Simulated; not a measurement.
# Run report: Si$_{8}$C$_{9}$O, single-point calculation

System: Si$_{8}$C$_{9}$O (slab, 18 atoms in the cell).
Method: DFT PBE, scalar-relativistic, plane waves, PAW, PAW set soft_1, no spin polarisation.

The structure derives from an entry of the Crystallography Open Database. Figures and captions count atoms from 1; the log counts them from 0 in places.

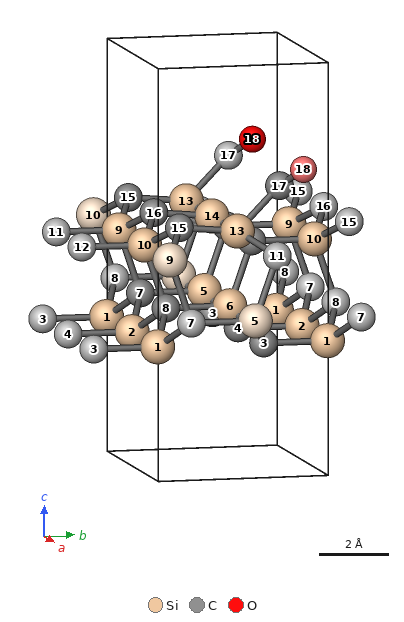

*The input geometry (ball-and-stick view of the cell of the calculation, with the vacuum cut short, seen slightly off an axis; neighbours outside the cell are drawn fainter; atoms are numbered from 1 in the order of the input). An atom can appear more than once, as a periodic image.*

Key numbers:

- outcome: converged
- electrons treated: 74
- free energy: −7900.3728 eV
- work function, top face: 4.84 eV
- work function, bottom face: 5.11 eV
- Fermi energy: −0.936 eV
- gap on the k-point mesh: 0.33 eV
- work function (upper face): 4.84 eV
- largest force (length of the vector): 5.168 eV/Å
- hardware: 1 thread of Intel Xeon (Sapphire Rapids), 32 GiB of memory available, shared host
- wall time: 76 s
- peak memory: 0.88 GiB

Warnings of the run: the exchange-correlation potential is rough where the density is thin.

Input file:
```yaml
crystal:
  lattice:
    - [6.1840294415, 0.0, 0.0]
    - [0.0, 5.0738209075, 0.0]
    - [0.0, 0.0, 21.4686852809]
  atoms:
    - { symbol: Si, position: [0.0, 0.9954360492, 0.1863178834] }
    - { symbol: Si, position: [0.5, 0.9954360492, 0.1863178834] }
    - { symbol: C, position: [0.0, 0.6195639508, 0.1863178834] }
    - { symbol: C, position: [0.5, 0.6195639508, 0.1863178834] }
    - { symbol: Si, position: [0.25, 0.4954360492, 0.2278941492] }
    - { symbol: Si, position: [0.75, 0.4954360492, 0.2278941492] }
    - { symbol: C, position: [0.25, 0.1195639508, 0.2278941492] }
    - { symbol: C, position: [0.75, 0.1195639508, 0.2278941492] }
    - { symbol: Si, position: [0.25, 0.9936728878, 0.3150105301] }
    - { symbol: Si, position: [0.75, 0.9936728878, 0.3150105301] }
    - { symbol: C, position: [0.25, 0.6250368238, 0.3153399377] }
    - { symbol: C, position: [0.75, 0.6250368238, 0.3153399377] }
    - { symbol: Si, position: [0.0, 0.4650509809, 0.3404703165] }
    - { symbol: Si, position: [0.5, 0.4650509809, 0.3404703165] }
    - { symbol: C, position: [0.0, 0.1238203066, 0.3478874082] }
    - { symbol: C, position: [0.5, 0.1238203066, 0.3478874082] }
    - { symbol: C, position: [0.9166666667, 0.7379693704, 0.3967958526] }
    - { symbol: O, position: [1.0573516372, 0.8369667027, 0.4238119457] }
basis:
  ecutwfc: 420
kpoints:
  mp_grid: { grid: [5, 5, 1] }
hamiltonian:
  xc: pbe
  pseudopotentials: { kind: paw, paw: { folder: soft_1 } }
scf:
  occupations: { method: gaussian, width: 0.05 }
output:
  forces: true
  eigenvalues: true
  write_density: true
  write_potential: true
  elf: true
  volumetric_format: npy
efield:
  axis: 3
  dipole_correction: true
  ramp_width: 0.04
```

Command:
```bash
dft run input.yaml --threads 1 --pin off --max-ram 3072MiB --backend cpu --events-out ev --progress --plain --runs-dir out
```

Log:
```
Engine: dft, x86_64-unknown-linux-gnu
Pseudopotentials: kind: paw
Pseudopotential: Si, paw, valence charge 4, recommended cutoff 420 eV (normal), [file]
Pseudopotential: C, paw, valence charge 4, recommended cutoff 420 eV (normal), [file]
Pseudopotential: O, paw, valence charge 6, recommended cutoff 420 eV (normal), [file]
Functional definition: PBE
  parameter kappa = 0.804
  parameter beta = 0.06672455060314922
  exchange = pbe_x(kappa = kappa, mu = beta*pi^2/3)
  correlation = pbe_c(beta = beta)
Crystal: 18 atoms, lattice volume = 673.616 Å³
Basis set: ecut = 420 eV, 13239 PW (Γ), exchange–correlation on 90×72×288 points (8 copies of the dense FFT grid, shifted against one another)
Bands: 55, of which v1, the nominal top of the filled ones, is band 37 counted from 1 (36 counted from 0)
Symmetry: 1 space group operations
Space group: P1 (ITA 1), of the structure as read, at distance tolerance 8.8e-5 Å
k-points: 13 of 25 (time reversal used)
Non-local potential: Si, projectors of the file, l = 0: 2, l = 1: 2, l = 2: 1
Non-local potential: C, projectors of the file, l = 0: 2, l = 1: 2, l = 2: 1
Non-local potential: O, projectors of the file, l = 0: 2, l = 1: 2, l = 2: 1
PAW form: soft (Blöchl's): semilocal exchange-correlation on the pseudo side does not see the compensation charge
PAW one-centre angular grid: Si, 110 points (default); XC on 64 Gauss nodes
PAW one-centre angular grid: C, 110 points (default); XC on 64 Gauss nodes
PAW one-centre angular grid: O, 110 points (default); XC on 64 Gauss nodes
Initial density: superposition of atomic densities (neutral atoms: chi_scale 0, normalization atom)
Initial wavefunctions: pseudopotential atomic-orbital guess
Functional: x = pbe(κ = 0.804, μ = 0.2195149727645171), c = pbe(β = 0.06672455060314922)
SCF iter   1: F=—  HF=-7918.852913 eV  |F-HF|=—  |Δ(HF+E_count)|=         —  Δρ=8.19e-2  dr2=6.68e1  ethr=3.10e-3  p=-0.000 e·Å  D=-4.89e-8 V/Å  ΔV_dip=0.00 eV  dr2_dipole=2.34e-2  V_vac-E_F(+/−)=8.08/8.08 eV  ⟨swp⟩=9.3  Hψ=4598  notcnv=0  defer=64
efield: sawtooth ramp at fractional position 0.7851 (placed from the atoms, in the widest stretch of the axis that holds none; the zero of the levels goes with the place), width 0.0400; the density the first Hamiltonian is built on has a dipole p = -0.000 e·Å; the dipole correction subtracts the counter field D = -4.89e-8 V/Å, which shifts the + side's vacuum level by +0.00 eV against the − side's; the planar-averaged density in the ramp window peaks in size at 1.5e-7 e/Å³
preconditioner: auto → Resta (q_TF=auto, 1.888 Å⁻¹)  ε∞=2.1  [insulator: Δε(μ)=1.800 eV  Ē_g=11.623 eV  σ=0.050 eV  W_gap=1.00  n_scr=80 (ndim 8)  ℏωp=12.1 eV  f_vac=0.621  D(μ)=0.00/eV (n_scr^D=0)  ε∞_Penn≈2.1  vacuum switching on, ρ_ref=9.8e-3 e/Å³]
SCF iter   2: F=—  HF=-7902.598904 eV  |F-HF|=—  |Δ(HF+E_count)|=    1.63e1  Δρ=3.96e-2  dr2=1.44e1  ethr=3.10e-3  p=-0.105 e·Å  D=-2.83e-2 V/Å  ΔV_dip=0.61 eV  dr2_dipole=1.10e-1  V_vac-E_F(+/−)=5.43/4.82 eV  ⟨swp⟩=4.2  Hψ=1922  notcnv=0  defer=175
preconditioner: auto → LDOS  [insulator: Δε(μ)=0.139 eV  Ē_g=10.461 eV  σ=0.050 eV  W_gap=0.95  n_scr=80 (ndim 8)  ℏωp=12.1 eV  f_vac=0.629  D(μ)=0.49/eV (n_scr^D=2)  ε∞_Penn≈2.3  β→1.0]
SCF iter   3: F=—  HF=-7900.538744 eV  |F-HF|=—  |Δ(HF+E_count)|=    2.06e0  Δρ=9.85e-3  dr2=1.04e0  ethr=3.10e-3  p=0.072 e·Å  D=1.93e-2 V/Å  ΔV_dip=-0.41 eV  dr2_dipole=8.22e-3  V_vac-E_F(+/−)=5.12/5.53 eV  ⟨swp⟩=3.8  Hψ=1447  notcnv=0  defer=170
SCF iter   4: F=—  HF=-7900.409858 eV  |F-HF|=—  |Δ(HF+E_count)|=   1.29e-1  Δρ=3.67e-3  dr2=2.29e-1  ethr=1.40e-3  p=0.013 e·Å  D=3.52e-3 V/Å  ΔV_dip=-0.08 eV  dr2_dipole=1.74e-2  V_vac-E_F(+/−)=4.90/4.98 eV  ⟨swp⟩=3.0  Hψ=954  notcnv=0  defer=170
SCF iter   5: F=—  HF=-7900.374053 eV  |F-HF|=—  |Δ(HF+E_count)|=   3.58e-2  Δρ=1.15e-3  dr2=1.29e-2  ethr=3.10e-4  p=0.041 e·Å  D=1.09e-2 V/Å  ΔV_dip=-0.23 eV  dr2_dipole=6.76e-4  V_vac-E_F(+/−)=4.87/5.11 eV  ⟨swp⟩=2.2  Hψ=1031  notcnv=0  defer=170
SCF iter   6: F=—  HF=-7900.372639 eV  |F-HF|=—  |Δ(HF+E_count)|=   1.41e-3  Δρ=3.91e-4  dr2=1.67e-3  ethr=1.74e-5  p=0.046 e·Å  D=1.23e-2 V/Å  ΔV_dip=-0.26 eV  dr2_dipole=2.11e-5  V_vac-E_F(+/−)=4.84/5.11 eV  ⟨swp⟩=2.1  Hψ=1039  notcnv=0  defer=170
SCF iter   7: F=—  HF=-7900.372721 eV  |F-HF|=—  |Δ(HF+E_count)|=   8.22e-5  Δρ=1.35e-4  dr2=1.53e-4  ethr=2.25e-6  p=0.047 e·Å  D=1.27e-2 V/Å  ΔV_dip=-0.27 eV  dr2_dipole=2.36e-6  V_vac-E_F(+/−)=4.84/5.11 eV  ⟨swp⟩=2.3  Hψ=952  notcnv=0  defer=170
SCF iter   8: F=—  HF=-7900.372778 eV  |F-HF|=—  |Δ(HF+E_count)|=   5.64e-5  Δρ=3.95e-5  dr2=1.21e-5  ethr=2.07e-7  p=0.048 e·Å  D=1.29e-2 V/Å  ΔV_dip=-0.28 eV  dr2_dipole=4.16e-8  V_vac-E_F(+/−)=4.84/5.11 eV  ⟨swp⟩=2.3  Hψ=979  notcnv=0  defer=170
SCF iter   9: F=—  HF=-7900.372756 eV  |F-HF|=—  |Δ(HF+E_count)|=   2.19e-5  Δρ=1.11e-5  dr2=1.09e-6  ethr=1.63e-8  p=0.048 e·Å  D=1.29e-2 V/Å  ΔV_dip=-0.28 eV  dr2_dipole=5.04e-9  V_vac-E_F(+/−)=4.84/5.11 eV  ⟨swp⟩=2.0  Hψ=1083  notcnv=0  defer=170
SCF iter  10: F=—  HF=-7900.372757 eV  |F-HF|=—  |Δ(HF+E_count)|=   1.28e-6  Δρ=3.67e-6  dr2=1.31e-7  ethr=1.48e-9  p=0.048 e·Å  D=1.28e-2 V/Å  ΔV_dip=-0.28 eV  dr2_dipole=3.45e-10  V_vac-E_F(+/−)=4.84/5.11 eV  ⟨swp⟩=2.0  Hψ=984  notcnv=0  defer=170
SCF iter  11: F=-7900.372757 eV  HF=-7900.372757 eV  |F-HF|=8.06e-8  |Δ(HF+E_count)|=   2.39e-7  Δρ=1.19e-6  dr2=1.18e-8  ethr=1.35e-10  p=0.048 e·Å  D=1.28e-2 V/Å  ΔV_dip=-0.28 eV  dr2_dipole=3.90e-11  V_vac-E_F(+/−)=4.84/5.11 eV  ⟨swp⟩=35.1  Hψ=9225  notcnv=0
SCF 1 converged in 11 iterations: F = -7900.372757 eV  dr2 = 1.18e-8
  greatest PAW one-centre occupation: 0.893 electrons in one spin orbital (limit 2), on the O atom at site 17 (counted from 0), in its partial waves of l = 0
```

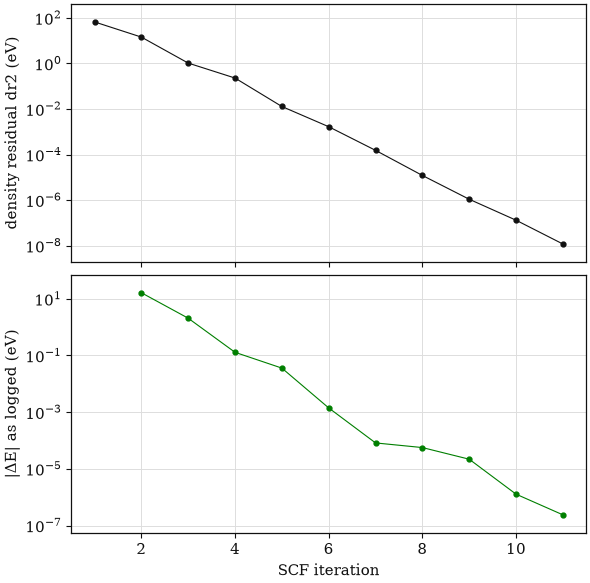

*Convergence of the self-consistent field: density residual dr2 and size of the energy change against the SCF iteration.*

The residual falls at every step.

```
WARN: The output density's exchange-correlation potential varies sharply where the density is thin. Do not read a vacuum level from v_tot or v_xc, or from such a field of the output density. On a cell that repeats whose density bears no net charge and no dipole along the vacuum's axis use v_es (v_loc + v_h of the components); under efield.dipole_correction with no amplitude use v_es + v_field, which holds any external_charges[].barrier, or the levels of the report's work_function block, which leave it out; under a non-zero efield.amplitude the vacuum is tilted and has no level; on a cell that repeats and bears such a dipole with no correction it is tilted too, and efield.dipole_correction with no amplitude gives each side of its ramp a level where efield: is served; in a cell that repeats whose density bears a net charge (total_charge, or a fill off its count) it is curved and has none; of a slab under crystal.periodic whose density bears no net charge use v_es, which has a level on each side, short of where the two are joined; of another it falls or rises all the way out and has none; of a slab beside external_charges read slab_vacuum_level instead, which it has where they leave it neutral. The grid or the basis barely resolves most such structure, and the values can differ between equally converged runs; as a rule a tighter scf.convergence.dr2_threshold does not remove it. Where the density itself ripples (under the LDA too) a higher basis.ecutwfc lessens it. The files hold the spikes' plane waves up to the density's cutoff. Files: v_tot_of_output_density and the like, and their columns of v_z.tsv (output.write_potential); v_xc_of_output_density and the like, and their columns of v_comp_z.tsv (output.write_potential_components). Measured: with its Gaussian average of σ = 0.25 Å subtracted twice, the exchange-correlation potential is over 0.1 eV at 1 of the grid points where the equally averaged density (valence and model cores) is under 1e-3 e/Å³, and 0.109 eV at the most among them, at an averaged density of 9.7e-4 e/Å³. The input density's (outcome.potential() and, of a run that writes arrays, v_tot and v_xc) is over 0.1 eV, so measured, at 15 points of its own thin density, 0.230 eV at the most. See output.write_potential in the manual, Limitations
SCF converged after 11 iterations
Free energy (F): -7900.372757 eV
Harris-Foulkes:  -7900.372757 eV  (|F-HF|=8.06e-8)
Internal energy: -7900.372757 eV  (E = F + TS)
E sigma→0 (E₀):  -7900.372757 eV
Entropy (-TS):   -0.000000 eV (-0.000 meV/atom)
Fermi energy:    -0.936322 eV
Dipole field:    D = 0.012847 V/Å  (p = 0.047826 e·Å, saw-weighted, corrected)
Work function:   Φ+ = 4.8361 eV   Φ− = 5.1120 eV
Levels:          The Fermi level and band energies are counted from a zero that moves with the ramp; work functions are not
--- Per-component energies (eV) ---
  E_band       = -572.907290
  E_kinetic    = 1294.983771
  E_local      = -31154.828984  (includes V_loc(G=0)·N_el)
  E_nonlocal   = 445.128374
  E_hartree    = 14983.100305
  E_xc         = -950.899857
  E_vxc        = -1000.789560  (∫ρ·V_xc dr)
  E_paw        = -5153.832868  (= ΣΔE_a)
  E_vpaw       = -123.953958  (= ΣTr[D̂ρ^β])
  E_aug_tail   = 0.001205  (compensation charges beyond the density's cutoff)
  E_efield     = 0.000307  (sawtooth field / dipole correction)
  E_vefield    = 0.350265  (∫n·V_field dr)
  E_ewald      = 12635.974989
  E_smearing   = -0.000000  (= −TS)
  E_closure    = 0.000000  (closes the sum)
  Σ components = -7900.372757   (vs F -7900.372757, Δ=0.00e0)
--- Forces (eV/Å), atoms counted from 1 ---
  atom   1  Si     0.00860068    -2.08415167     2.10250096
  atom   2  Si     0.01119744    -2.30158591     1.64391944
  atom   3  C     -0.03134494     1.15830426     1.46729235
  atom   4  C     -0.02468127     1.33073511     1.34652767
  atom   5  Si     0.14712854     0.78432120    -2.39867774
  atom   6  Si    -0.36823765     0.89101254    -2.61527443
  atom   7  C     -0.15873196     0.19597014    -0.82616516
  atom   8  C      0.16640809     0.07357416    -0.89540156
  atom   9  Si     0.37045584    -0.04194234    -0.71172392
  atom  10  Si    -0.55417111     0.30459353    -0.78991421
  atom  11  C      0.29649703    -0.20936563    -0.70079346
  atom  12  C     -1.18149198    -0.64779327    -3.14878904
  atom  13  Si    -0.39639131    -0.52381884    -0.20616190
  atom  14  Si     0.04444931     0.22250202    -0.09232748
  atom  15  C     -0.16114924     1.29439241    -1.97524658
  atom  16  C      0.07189023    -0.05432587     0.08970571
  atom  17  C      1.43163025    -0.42285377     4.94739553
  atom  18  O      0.32793551     0.03044027     2.76311891
  max |Σ_I F_I| component: 1.49e-5 eV/Å
--- Band table (eV; the first three rows and the last of 13) ---
  k-point 0: bands = ["-25.0925", "-16.6852", "-14.6774", "-14.1578", "-13.2061", "-13.1796", "-12.2979", "-11.6227", "-11.4628", "-10.8793", "-10.1769", "-9.5164", "-8.8137", "-8.6786", "-8.3976", "-7.7936", "-7.6154", "-7.4090", "-7.1770", "-6.8230", "-6.2032", "-5.6868", "-5.4656", "-5.2439", "-4.9142", "-4.7004", "-4.3058", "-3.8570", "-3.3145", "-3.0821", "-2.9033", "-2.8286", "-2.3532", "-1.9142", "-1.4128", "-1.2916", "-1.2163", "-0.6896", "-0.1014", "0.5445", "0.8394", "1.4021", "2.3667", "2.7206", "2.8939", "3.1363", "3.4889", "3.7370", "4.2041", "4.2965", "4.4107", "4.5851", "4.9032", "5.1154", "5.1727"]
  k-point 1: bands = ["-25.0915", "-16.5091", "-14.5811", "-14.0407", "-13.7696", "-13.0794", "-12.4171", "-12.0019", "-11.5420", "-11.0047", "-9.7431", "-9.3356", "-9.0919", "-8.7883", "-8.2624", "-8.0435", "-7.8672", "-7.5233", "-7.0117", "-6.1630", "-5.9613", "-5.4621", "-5.3454", "-5.0076", "-4.6429", "-4.3786", "-3.9132", "-3.6650", "-3.3534", "-3.2848", "-2.9950", "-2.9392", "-2.5067", "-1.7666", "-1.6483", "-1.5062", "-1.3333", "-0.7689", "-0.1430", "0.3399", "0.6938", "1.3093", "2.3770", "2.7811", "2.9468", "3.2422", "3.5334", "3.8103", "3.9064", "4.3255", "4.4091", "4.6078", "4.7425", "4.8991", "5.2877"]
  k-point 2: bands = ["-25.0899", "-16.0186", "-15.0467", "-13.9206", "-13.6745", "-12.9448", "-12.8132", "-12.6983", "-11.5600", "-11.1542", "-9.9048", "-9.3935", "-8.9209", "-8.6471", "-8.5960", "-8.2318", "-7.6960", "-7.4072", "-6.6655", "-5.8031", "-5.0077", "-4.8439", "-4.6872", "-4.6553", "-4.5101", "-4.3865", "-3.9033", "-3.7508", "-3.6124", "-3.3328", "-2.9276", "-2.8598", "-2.6009", "-2.0577", "-1.8965", "-1.6790", "-1.1897", "-0.6759", "-0.2554", "-0.0045", "0.4115", "1.1916", "2.3598", "2.6240", "2.9042", "3.2635", "3.3836", "3.5636", "3.9144", "4.1596", "4.2744", "4.4885", "4.7480", "4.8415", "5.1054"]
  k-point 12: bands = ["-25.0913", "-16.0675", "-15.3613", "-14.0716", "-13.4972", "-13.3539", "-12.8684", "-11.7177", "-11.4492", "-10.8924", "-9.5205", "-9.1740", "-8.6833", "-8.3904", "-8.0683", "-7.7996", "-7.5772", "-7.0713", "-6.7806", "-6.3806", "-6.1121", "-5.8844", "-5.4657", "-5.2367", "-5.1839", "-4.7643", "-4.3758", "-4.0625", "-3.7903", "-3.6107", "-3.1681", "-2.9924", "-2.7359", "-2.2981", "-1.6543", "-1.4306", "-1.1901", "-0.3796", "0.1202", "0.2458", "0.6679", "1.3884", "2.7288", "3.0104", "3.4568", "3.6515", "4.2526", "4.3547", "4.4633", "4.5093", "4.7206", "4.8604", "5.0822", "5.1849", "5.3166"]
```

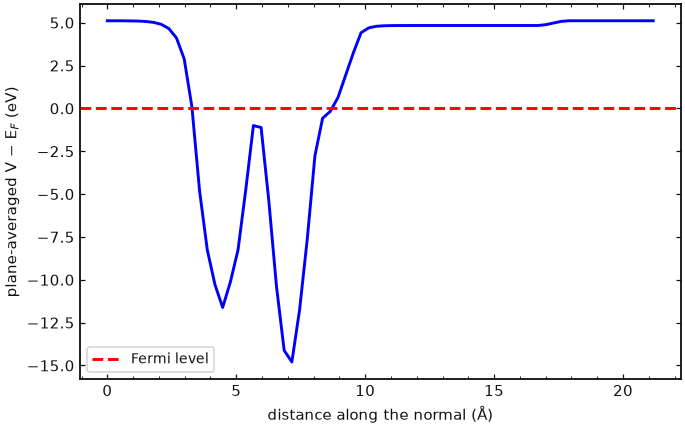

*Plane average of the electrostatic potential energy of an electron across the cell, from the Fermi level.*

The vacuum level lies 4.84 eV above the Fermi level on the upper side and 5.11 eV on the lower.

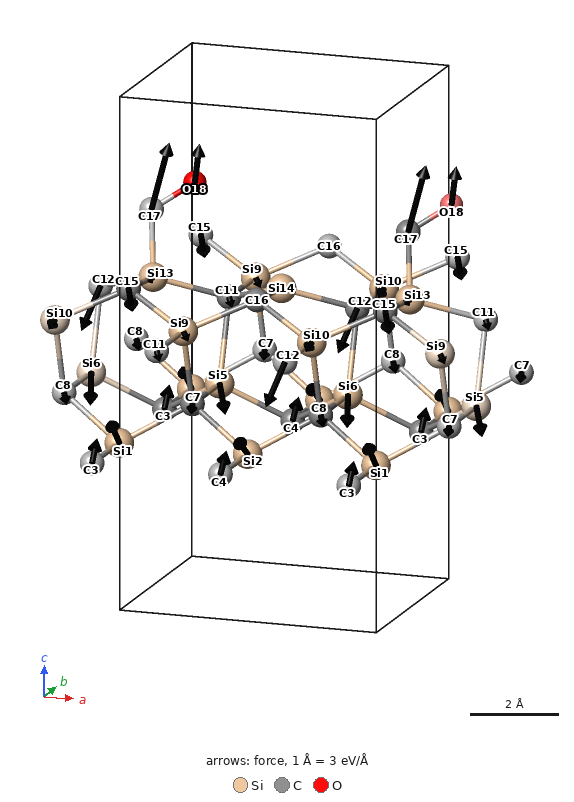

*Forces on the atoms as black arrows (ball-and-stick view of the cell of the calculation, with the vacuum cut short, seen slightly off an axis; neighbours outside the cell are drawn fainter; atoms are numbered from 1 in the order of the input); the smallest are left out.*

The largest act on C17 (5.17 eV/Å); C12 (3.42 eV/Å); Si1 (2.96 eV/Å); Si2 (2.83 eV/Å), among others. The geometry is not a stationary point of this energy.

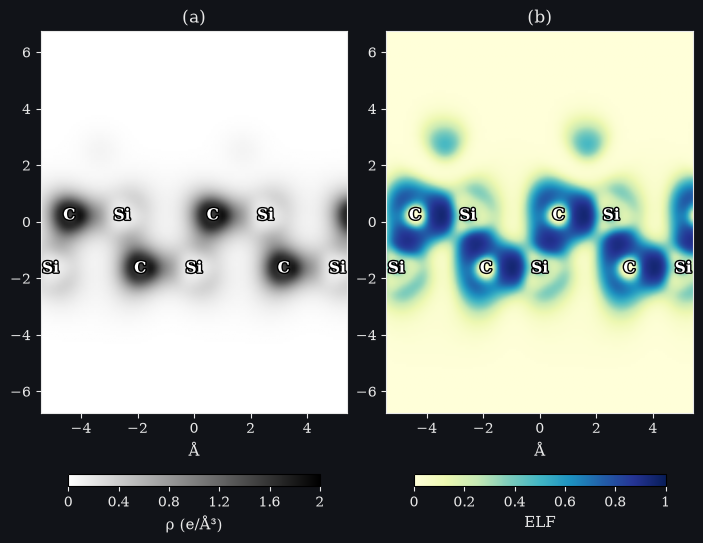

*(a) valence charge density (pseudo); (b) ELF on the (100) plane of the calculation cell, a cut from vacuum to vacuum.*

Si–C (1.98 Å): ρ at the midpoint is about 0.74 e/Å³; the ELF peaks at about 0.90 between the atoms, as expected for localised, shared-pair bonding. The density dies away to nearly zero in the vacuum. Core electrons are frozen (PAW), so the fields are smoothed inside the atomic spheres.
